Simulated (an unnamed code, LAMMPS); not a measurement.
## Elastic response of amorphous Hg30S21Se9 (60 atoms)

How stiff is amorphous Hg30S21Se9 (60 atoms)?

Program: the unnamed code. Level of theory: Kohn-Sham DFT, RPBE, PAW (set soft_1), plane waves. Results are calculated unless marked as measured.

## (1) Set-up

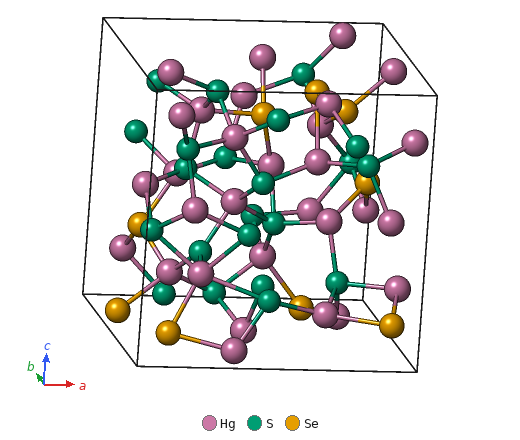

The starting structure, seen slightly off an axis (mercury pink, sulfur teal, selenium orange). Some periodic images of atoms are drawn too.

The cell holds 60 atoms: 30 Hg, 21 S and 9 Se. Cell: a = 11.895 Å, b = 11.895 Å, c = 11.895 Å, α = 90.0°, β = 90.0°, γ = 90.0°. 60 atoms (30 Hg, 21 S, 9 Se) placed at random at 7.3 g/cm³, melted at 2500 K for 10 ps at fixed volume with the Stillinger-Weber II-VI potential (Zhou et al., Phys. Rev. B 88, 085309 (2013)). Quenched from 2500 K to 300 K at 3 K/ps and fixed volume, held 5 ps, then minimised at fixed cell.

Limits known from the start: The quench rate of 3 K/ps far exceeds what a furnace or splat quench reaches, so expect more defects and frozen-in strain than in a real sample. The starting topology of bonds comes from the classical model, and needn't be the one that DFT or experiment would give. Only the Γ point is sampled. Spin–orbit coupling is left out, which matters for the levels of the heavy elements.

## (2) Single point at the start

A single point comes first, to see the forces before anything moves.

The input, input.yaml:

```yaml
crystal:
  lattice:
    - [11.8949, 0.0, 0.0]
    - [0.0, 11.8949, 0.0]
    - [0.0, 0.0, 11.8949]
  atoms:
    - { symbol: Hg, position: [0.57487, 0.70301, 0.55582] }
    - { symbol: Hg, position: [0.74074, 0.44256, 0.42408] }
    - { symbol: Hg, position: [0.07557, 0.43817, 0.54562] }
    - { symbol: Hg, position: [0.92845, 0.72315, 0.39652] }
    - { symbol: Hg, position: [0.98642, 0.69718, 0.90521] }
    - { symbol: Hg, position: [0.34552, 0.26286, 0.76655] }
    - { symbol: Hg, position: [0.29271, 0.61095, 0.77381] }
    - { symbol: Hg, position: [0.12171, 0.36828, 0.96942] }
    - { symbol: Hg, position: [0.77844, 0.94983, 0.33049] }
    - { symbol: Hg, position: [0.6599, 0.2114, 0.90788] }
    - { symbol: Hg, position: [0.76868, 0.83723, 0.67136] }
    - { symbol: Hg, position: [0.21579, 0.58918, 0.19253] }
    - { symbol: Hg, position: [0.66553, 0.35005, 0.66235] }
    - { symbol: Hg, position: [0.40316, 0.46919, 0.48214] }
    - { symbol: Hg, position: [0.3581, 0.07686, 0.04434] }
    - { symbol: Hg, position: [0.99561, 0.29539, 0.75175] }
    - { symbol: Hg, position: [0.84022, 0.90881, 0.97662] }
    - { symbol: Hg, position: [0.25588, 0.77754, 0.50193] }
    - { symbol: Hg, position: [0.96134, 0.24799, 0.23568] }
    - { symbol: Hg, position: [0.18737, 0.09776, 0.54325] }
    - { symbol: Hg, position: [0.11434, 0.92439, 0.18905] }
    - { symbol: Hg, position: [0.47237, 0.48332, 0.01444] }
    - { symbol: Hg, position: [0.24787, 0.21007, 0.28464] }
    - { symbol: Hg, position: [0.89624, 0.13054, 0.5035] }
    - { symbol: Hg, position: [0.69383, 0.16498, 0.15856] }
    - { symbol: Hg, position: [0.52979, 0.76504, 0.92853] }
    - { symbol: Hg, position: [0.51299, 0.9527, 0.74145] }
    - { symbol: Hg, position: [0.80657, 0.50664, 0.06636] }
    - { symbol: Hg, position: [0.57185, 0.72088, 0.2237] }
    - { symbol: Hg, position: [0.0979, 0.01649, 0.90511] }
    - { symbol: S, position: [0.44732, 0.88071, 0.53557] }
    - { symbol: S, position: [0.12625, 0.89986, 0.61729] }
    - { symbol: S, position: [0.07097, 0.25219, 0.42934] }
    - { symbol: S, position: [0.90079, 0.90369, 0.52087] }
    - { symbol: S, position: [0.48087, 0.12829, 0.21318] }
    - { symbol: S, position: [0.26429, 0.88186, 0.03781] }
    - { symbol: S, position: [0.50836, 0.3817, 0.20071] }
    - { symbol: S, position: [0.76915, 0.36368, 0.22382] }
    - { symbol: S, position: [0.15881, 0.15679, 0.74853] }
    - { symbol: S, position: [0.56667, 0.91503, 0.31829] }
    - { symbol: S, position: [0.39988, 0.6792, 0.09797] }
    - { symbol: S, position: [0.28534, 0.42083, 0.31054] }
    - { symbol: S, position: [0.38947, 0.11373, 0.45378] }
    - { symbol: S, position: [0.46569, 0.29916, 0.59371] }
    - { symbol: S, position: [0.72882, 0.99839, 0.81049] }
    - { symbol: S, position: [0.30694, 0.43094, 0.88877] }
    - { symbol: S, position: [0.24392, 0.57383, 0.57172] }
    - { symbol: S, position: [0.81482, 0.19709, 0.69046] }
    - { symbol: S, position: [0.1672, 0.78305, 0.83143] }
    - { symbol: S, position: [0.46643, 0.12447, 0.8677] }
    - { symbol: S, position: [0.57164, 0.56641, 0.38105] }
    - { symbol: Se, position: [0.51916, 0.62562, 0.75795] }
    - { symbol: Se, position: [0.81309, 0.63999, 0.77149] }
    - { symbol: Se, position: [0.90397, 0.02778, 0.15913] }
    - { symbol: Se, position: [0.13352, 0.74903, 0.31968] }
    - { symbol: Se, position: [0.66567, 0.4463, 0.88924] }
    - { symbol: Se, position: [0.72244, 0.72025, 0.03904] }
    - { symbol: Se, position: [0.03203, 0.54468, 0.06097] }
    - { symbol: Se, position: [0.14045, 0.17496, 0.07834] }
    - { symbol: Se, position: [0.89197, 0.5577, 0.53816] }
kpoints:
  mp_grid: { grid: [1, 1, 1] }
hamiltonian:
  xc: rpbe
  pseudopotentials: { kind: paw, paw: { folder: soft_1 } }
scf:
  occupations: { method: fermi_dirac, width: 0.05 }
output:
  forces: true
```

Launch:

```console
$ dft run input.yaml --threads 4 --pin off --max-ram 8192MiB --backend cpu --events-out ev --progress --plain --runs-dir out
```

Numbers of over 12 decimals in the logs are rounded to 6 here.

What it wrote:

```text
Engine: dft, x86_64-unknown-linux-gnu
Pseudopotentials: kind: paw
Pseudopotential: Hg, paw, valence charge 20, recommended cutoff 420 eV (normal), soft_1/Hg.paw
Pseudopotential: S, paw, valence charge 6, recommended cutoff 420 eV (normal), soft_1/S.paw
Pseudopotential: Se, paw, valence charge 16, recommended cutoff 420 eV (normal), soft_1/Se.paw
[... 5 lines on functional and potentials left out ...]
Crystal: 60 atoms, lattice volume = 1682.993 Å³
Basis set: ecut = 420 eV, 32987 PW (Γ), exchange–correlation on 160×160×160 points (8 copies of the dense FFT grid, shifted against one another)
Bands: 495, of which v1, the nominal top of the filled ones, is band 435 counted from 1 (434 counted from 0)
Symmetry: 1 space group operations
Space group: P1 (ITA 1), of the structure as read, at distance tolerance 1.2e-4 Å
k-points: 1
[... 10 lines on functional and potentials left out ...]
Initial density: superposition of atomic densities (chi_scale 0.1, normalization cell, long waves kept (reshape's long-wave potential 0.33 eV rms))
Initial wavefunctions: pseudopotential atomic-orbital guess
Functional: x = rpbe, c = pbe(β = 0.066725)
SCF iter   1: F=—  HF=-483198.826630 eV  |F-HF|=—  |Δ(HF+E_count)|=         —  Δρ=3.32e-2  dr2=7.36e1  ethr=3.10e-3  ⟨swp⟩=6.0  Hψ=1751  notcnv=0  defer=3
preconditioner: auto → LDOS  [metal: Δε(μ)=0.074 eV  Ē_g=9.089 eV  σ=0.050 eV  W_gap=0.36  n_scr=436 (ndim 8)  ℏωp=21.0 eV  f_vac=0.141  D(μ)=23.12/eV (n_scr^D=92)  β→1.0]
SCF iter   2: F=—  HF=-483194.799762 eV  |F-HF|=—  |Δ(HF+E_count)|=    4.03e0  Δρ=2.42e-2  dr2=2.63e1  ethr=3.10e-3  ⟨swp⟩=3.0  Hψ=934  notcnv=0  defer=38
SCF iter   3: F=—  HF=-483190.401147 eV  |F-HF|=—  |Δ(HF+E_count)|=    4.40e0  Δρ=5.53e-3  dr2=1.30e0  ethr=3.02e-3  ⟨swp⟩=6.0  Hψ=768  notcnv=0  defer=38
SCF iter   4: F=—  HF=-483190.223651 eV  |F-HF|=—  |Δ(HF+E_count)|=   1.77e-1  Δρ=2.15e-3  dr2=2.05e-1  ethr=1.49e-4  ⟨swp⟩=2.0  Hψ=916  notcnv=0  defer=39
SCF iter   5: F=—  HF=-483190.211264 eV  |F-HF|=—  |Δ(HF+E_count)|=   1.24e-2  Δρ=1.01e-3  dr2=4.65e-2  ethr=2.36e-5  ⟨swp⟩=2.0  Hψ=731  notcnv=0  defer=39
SCF iter   6: F=—  HF=-483190.205407 eV  |F-HF|=—  |Δ(HF+E_count)|=   5.86e-3  Δρ=4.98e-4  dr2=1.14e-2  ethr=5.35e-6  ⟨swp⟩=2.0  Hψ=688  notcnv=0  defer=39
SCF iter   7: F=—  HF=-483190.204810 eV  |F-HF|=—  |Δ(HF+E_count)|=   5.97e-4  Δρ=3.26e-4  dr2=5.29e-3  ethr=1.32e-6  ⟨swp⟩=2.0  Hψ=536  notcnv=0  defer=39
SCF iter   8: F=—  HF=-483190.204402 eV  |F-HF|=—  |Δ(HF+E_count)|=   4.08e-4  Δρ=1.87e-4  dr2=1.57e-3  ethr=6.08e-7  ⟨swp⟩=2.0  Hψ=474  notcnv=0  defer=39
SCF iter   9: F=—  HF=-483190.204443 eV  |F-HF|=—  |Δ(HF+E_count)|=   4.13e-5  Δρ=9.75e-5  dr2=4.57e-4  ethr=1.80e-7  ⟨swp⟩=2.0  Hψ=698  notcnv=0  defer=39
SCF iter  10: F=—  HF=-483190.204403 eV  |F-HF|=—  |Δ(HF+E_count)|=   4.00e-5  Δρ=5.03e-5  dr2=1.20e-4  ethr=5.25e-8  ⟨swp⟩=2.0  Hψ=545  notcnv=0  defer=39
SCF iter  11: F=—  HF=-483190.204230 eV  |F-HF|=—  |Δ(HF+E_count)|=   1.73e-4  Δρ=2.29e-5  dr2=2.39e-5  ethr=1.38e-8  ⟨swp⟩=2.0  Hψ=707  notcnv=0  defer=39
SCF iter  12: F=—  HF=-483190.204328 eV  |F-HF|=—  |Δ(HF+E_count)|=   9.81e-5  Δρ=9.40e-6  dr2=3.57e-6  ethr=2.75e-9  ⟨swp⟩=3.0  Hψ=738  notcnv=0  defer=39
SCF iter  13: F=—  HF=-483190.204328 eV  |F-HF|=—  |Δ(HF+E_count)|=   2.14e-7  Δρ=4.72e-6  dr2=7.91e-7  ethr=4.10e-10  ⟨swp⟩=2.0  Hψ=697  notcnv=0  defer=39
SCF iter  14: F=—  HF=-483190.204328 eV  |F-HF|=—  |Δ(HF+E_count)|=   5.76e-8  Δρ=2.23e-6  dr2=2.01e-7  ethr=9.10e-11  ⟨swp⟩=2.0  Hψ=703  notcnv=0  defer=39
SCF iter  15: F=-483190.204328 eV  HF=-483190.204328 eV  |F-HF|=4.73e-8  |Δ(HF+E_count)|=    0.00e0  Δρ=1.21e-6  dr2=6.64e-8  ethr=1.15e-11  ⟨swp⟩=4.0  Hψ=1614  notcnv=0
SCF 1 converged in 15 iterations: F = -483190.204328 eV  dr2 = 6.64e-8
  greatest PAW one-centre occupation: 1.000 electrons in one spin orbital (limit 2), on the Hg atom at site 5 (counted from 0), in its partial waves of l = 0
SCF converged after 15 iterations
Free energy (F): -483190.204328 eV
Harris-Foulkes:  -483190.204328 eV  (|F-HF|=4.73e-8)
Internal energy: -483189.961977 eV  (E = F + TS)
E sigma→0 (E₀):  -483190.083153 eV
Entropy (-TS):   -0.242350 eV (-4.039 meV/atom)
Fermi energy:    7.873219 eV
--- Per-component energies (eV) ---
  E_band       = -18972.366373
  E_kinetic    = 20412.884237
  E_local      = -138877.693483  (includes V_loc(G=0)·N_el)
  E_nonlocal   = -10.474296
  E_hartree    = 62489.835707
  E_xc         = -8918.601291
  E_vxc        = -9978.379651  (∫ρ·V_xc dr)
  E_paw        = -331211.083884  (= ΣΔE_a)
  E_vpaw       = -15498.390507  (= ΣTr[D̂ρ^β])
  E_aug_tail   = 0.011780  (compensation charges beyond the density's cutoff)
  E_ewald      = -87069.880143
  E_core_change = -4.960604  (= ΣΔE_core)
  E_smearing   = -0.242350  (= −TS)
  E_closure    = 0.000000  (closes the sum)
  Σ components = -483190.204328   (vs F -483190.204328, Δ=0.00e0)
--- Forces (eV/Å), atoms counted from 1 ---
  atom   1  Hg    -0.38936371    -0.07201230    -0.43892361
  atom   2  Hg     0.24103874    -0.17481190    -0.02383209
  atom   3  Hg     0.28101754    -0.01987051    -0.05915335
  atom   4  Hg     0.09940388    -0.34709443     0.21029001
  atom   5  Hg     0.11394003    -0.00211375    -0.96808543
  atom   6  Hg    -0.09051181     0.33360103    -0.31561248
  atom   7  Hg    -0.40130788     0.50359476     0.33445884
  atom   8  Hg    -0.15842873    -0.24327158    -0.04353317
  atom   9  Hg    -0.66282929    -0.22838413     0.00758973
  atom  10  Hg     0.31839555     0.47415331     0.37936790
  atom  11  Hg     0.34627417    -0.32564671     0.44875926
  atom  12  Hg     0.43847655    -0.40510106    -0.06037270
  atom  13  Hg    -0.19011598     0.18912349    -0.15686995
  atom  14  Hg     0.21838875    -0.29976145    -0.00808335
[...]
atom  59  Se    -0.09107503     0.42919755     0.31655311
  atom  60  Se    -0.42037586     0.12690343     0.23242971
  max |Σ_I F_I| component: 7.29e-5 eV/Å
```

Elapsed: 22 s, on 4 threads of Intel Xeon Platinum 8259CL at 2.50GHz (Skylake/Cascade Lake), shared host; peak memory 2.4 GiB.

Reading the cycles: dr2 is the Hartree energy of the density residual (eV), the measure of convergence; HF is the Harris–Foulkes estimate of the energy, which meets the free energy F at convergence.

The r.m.s. force at the start is 0.37 eV/Å.

## (3) Cell and atoms relaxed

The cell is relaxed with the atoms, since the starting lattice needn't suit this functional.

The input, input.yaml:

```yaml
crystal:
  lattice:
    - [11.8949, 0.0, 0.0]
    - [0.0, 11.8949, 0.0]
    - [0.0, 0.0, 11.8949]
  atoms:
    [... the 60 atom lines of step 2 ...]
kpoints:
  mp_grid: { grid: [1, 1, 1] }
hamiltonian:
  xc: rpbe
  pseudopotentials: { kind: paw, paw: { folder: soft_1 } }
scf:
  occupations: { method: fermi_dirac, width: 0.05 }
output:
  forces: true
relax:
  f_tol: 0.05
  max_steps: 150
  cell: {}
```

What it wrote:

```text
[...]
Pseudopotentials: kind: paw
Pseudopotential: Hg, paw, valence charge 20, recommended cutoff 420 eV (normal), soft_1/Hg.paw
Pseudopotential: S, paw, valence charge 6, recommended cutoff 420 eV (normal), soft_1/S.paw
Pseudopotential: Se, paw, valence charge 16, recommended cutoff 420 eV (normal), soft_1/Se.paw
[...]
Crystal: 60 atoms, lattice volume = 1682.993 Å³
Basis set: ecut = 420 eV, 32987 PW (Γ), exchange–correlation on 160×160×160 points (8 copies of the dense FFT grid, shifted against one another)
Bands: 522, of which v1, the nominal top of the filled ones, is band 435 counted from 1 (434 counted from 0)
Symmetry: 1 space group operations
Space group: P1 (ITA 1), of the structure as read, at distance tolerance 1.2e-4 Å
k-points: 1
[...]
Initial density: superposition of atomic densities (chi_scale 0.1, normalization cell, long waves kept (reshape's long-wave potential 0.33 eV rms))
Initial wavefunctions: pseudopotential atomic-orbital guess
[...]
SCF iter   1: F=—  HF=-483198.836191 eV  |F-HF|=—  |Δ(HF+E_count)|=         —  Δρ=3.33e-2  dr2=7.36e1  ethr=3.10e-3  ⟨swp⟩=6.0  Hψ=1861  notcnv=0  defer=28
preconditioner: auto → LDOS  [metal: Δε(μ)=0.074 eV  Ē_g=10.074 eV  σ=0.050 eV  W_gap=0.36  n_scr=436 (ndim 8)  ℏωp=21.0 eV  f_vac=0.141  D(μ)=23.11/eV (n_scr^D=92)  β→1.0]
[...]
SCF iter  14: F=—  HF=-483190.204328 eV  |F-HF|=—  |Δ(HF+E_count)|=   7.60e-8  Δρ=2.17e-6  dr2=1.92e-7  ethr=8.45e-11  ⟨swp⟩=2.0  Hψ=708  notcnv=0  defer=66
SCF iter  15: F=-483190.204328 eV  HF=-483190.204328 eV  |F-HF|=4.76e-8  |Δ(HF+E_count)|=  1.16e-10  Δρ=1.20e-6  dr2=6.58e-8  ethr=1.15e-11  ⟨swp⟩=4.0  Hψ=1640  notcnv=0
SCF 1 converged in 15 iterations: F = -483190.204328 eV  dr2 = 6.58e-8
[...]
relax step   1: F+E_penalty+E_count = -483190.20432780 eV  Δ(F+E_penalty+E_count) = +0.000e0 eV  max|allowed force component| = 1.214e0 eV/Å  Δτ_max = 0.0000 Å  P = +2.815 GPa  Ω = 1682.993 Å³  (15 SCF iters, dr2 threshold 1.00e-7 eV, accepted)
[... from here on, the SCF cycles and remarks between the steps are left out, and one step in 5 is shown ...]
relax step   2: F+E_penalty+E_count = -483193.81592013 eV  Δ(F+E_penalty+E_count) = -3.612e0 eV  max|allowed force component| = 9.954e-1 eV/Å  Δτ_max = 0.1948 Å  P = +0.141 GPa  Ω = 1800.694 Å³  energy of the carried Pulay correction = -1.999e-2 eV  (10 SCF iters, dr2 threshold 6.00e-6 eV, accepted)
[...]
relax step  60: F+E_penalty+E_count = -483210.44027839 eV  Δ(F+E_penalty+E_count) = -4.694e-2 eV  max|allowed force component| = 1.537e-1 eV/Å  Δτ_max = 0.2000 Å  P = +0.005 GPa  Ω = 2419.669 Å³  energy of the carried Pulay correction = -1.064e-1 eV  (8 SCF iters, dr2 threshold 1.53e-6 eV, accepted)
relax step  65: F+E_penalty+E_count = -483210.47719760 eV  Δ(F+E_penalty+E_count) = +2.621e-2 eV  max|allowed force component| = 1.292e-1 eV/Å  Δτ_max = 0.2000 Å  P = -0.001 GPa  Ω = 2421.887 Å³  energy of the carried Pulay correction = -1.067e-1 eV  (8 SCF iters, dr2 threshold 1.43e-6 eV, rejected (line search))
relax step  70: F+E_penalty+E_count = -483211.42907077 eV  Δ(F+E_penalty+E_count) = -3.494e-1 eV  max|allowed force component| = 1.153e-1 eV/Å  Δτ_max = 0.2000 Å  P = +0.264 GPa  Ω = 2571.429 Å³  energy of the carried Pulay correction = -2.086e-2 eV  (9 SCF iters, dr2 threshold 1.02e-6 eV, accepted)
relax step  75: F+E_penalty+E_count = -483211.87955946 eV  Δ(F+E_penalty+E_count) = +2.359e-2 eV  max|allowed force component| = 3.156e-1 eV/Å  Δτ_max = 0.1916 Å  P = -0.039 GPa  Ω = 3022.895 Å³  energy of the carried Pulay correction = -8.616e-2 eV  (9 SCF iters, dr2 threshold 5.88e-7 eV, rejected (line search))
relax step  80: F+E_penalty+E_count = -483211.97166882 eV  Δ(F+E_penalty+E_count) = -9.490e-3 eV  max|allowed force component| = 5.874e-2 eV/Å  Δτ_max = 0.1309 Å  P = -0.024 GPa  Ω = 3036.328 Å³  energy of the carried Pulay correction = -8.825e-2 eV  (9 SCF iters, dr2 threshold 3.87e-7 eV, accepted)
relax step  85: F+E_penalty+E_count = -483212.00066273 eV  Δ(F+E_penalty+E_count) = -5.688e-3 eV  max|allowed force component| = 1.481e-1 eV/Å  Δτ_max = 0.1952 Å  P = -0.061 GPa  Ω = 3039.498 Å³  energy of the carried Pulay correction = -8.867e-2 eV  (9 SCF iters, dr2 threshold 1.60e-7 eV, accepted)
Step cancelled. What follows is not a result of the run: it is the report of the last solve that finished, which converged after 9 SCF iterations.
Free energy (F): -483212.000663 eV
Harris-Foulkes:  -483212.000663 eV  (|F-HF|=1.84e-8)
Internal energy: -483212.000658 eV  (E = F + TS)
E sigma→0 (E₀):  -483212.000660 eV
Entropy (-TS):   -0.000004 eV (-0.000 meV/atom)
Fermi energy:    2.555147 eV
--- Per-component energies (eV) ---
[...]
Σ components = -483212.000663   (vs F -483212.000663, Δ=0.00e0)
--- Forces (eV/Å), atoms counted from 1 ---
  atom   1  Hg    -0.00395738    -0.01806920    -0.02040316
  atom   2  Hg    -0.01664754     0.00160285    -0.00734772
  atom   3  Hg    -0.00014930    -0.00742795     0.00400505
  atom   4  Hg    -0.03836516    -0.01258068     0.00770931
[...]
atom  60  Se     0.01534531    -0.02142773     0.00409346
  max |Σ_I F_I| component: 7.07e-5 eV/Å
--- Stress (GPa, compression-positive) ---
       -0.094592       0.012394       0.009609
        0.012394      -0.086361       0.004859
        0.009609       0.004858      -0.074926
  P = ⅓ Tr σ = -0.0853 GPa (-0.853 kbar)
--- Band table (eV) ---
  k-point 0: bands = ["-113.2213", "-113.0941", "-113.0711", "-113.0263", [... 506 levels ...], "7.1250", "7.2140", "7.2370", "7.2624", "7.3174", "7.3912", "7.4082", "7.4620", "7.5042", "7.5541", "7.6421", "7.6753"]
End of that report.
Error: SIGTERM received: cancelled by the caller after 85 completed ionic steps
```

Wall time 30 min (4 threads); peak memory 3.5 GiB.

The relaxation was stopped at its limit after 85 steps, with a largest force component of 0.15 eV/Å.

[end of part 1 of 2]

[Logs are printed without paths, hosts, clocks, repeated set-up lines and the standing remarks that a program may print on its own settings, such as how far it seeks lower states.]

[Hosts, paths, dates, database ids (printed as entryN), source tags and the programs' standing remarks are cut or masked in the printed files.]
